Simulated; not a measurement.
# Magnetic order in a calculation of ZrVF₆

ZrVF₆ (space group Fm3̄m, No. 225). Collinear spins, LDA+U. Red arrows stand for moments up, blue ones for moments down; the arrows' direction in space is only a way to draw them. Other atoms are drawn small. Thin lines mark a cell that repeats in the calculation.

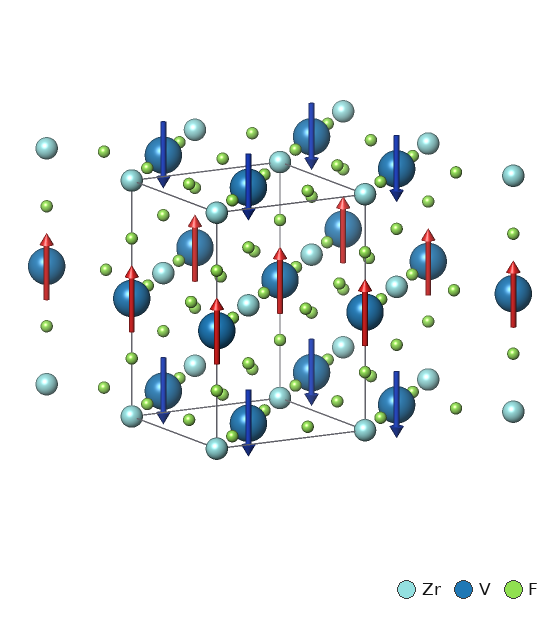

The V atoms carry 2.21 μB each, as the program attributes them to the atoms. Counted once each, as many moments point up as down, so the order is antiferromagnetic; the picture shows some atoms more than once. Seen from any one V atom, of the 12 V at 5.74 Å, 4 are parallel and 8 antiparallel. Whether this order is the lowest in energy takes runs of other orders to tell.

Cost of the run (SCF, LDA+U, spin-polarised, ZrVF6, 16 atoms, k-mesh 6×3×6, cutoff 420 eV): 10 s of wall time on 4 threads of Arm Neoverse V1, shared host.
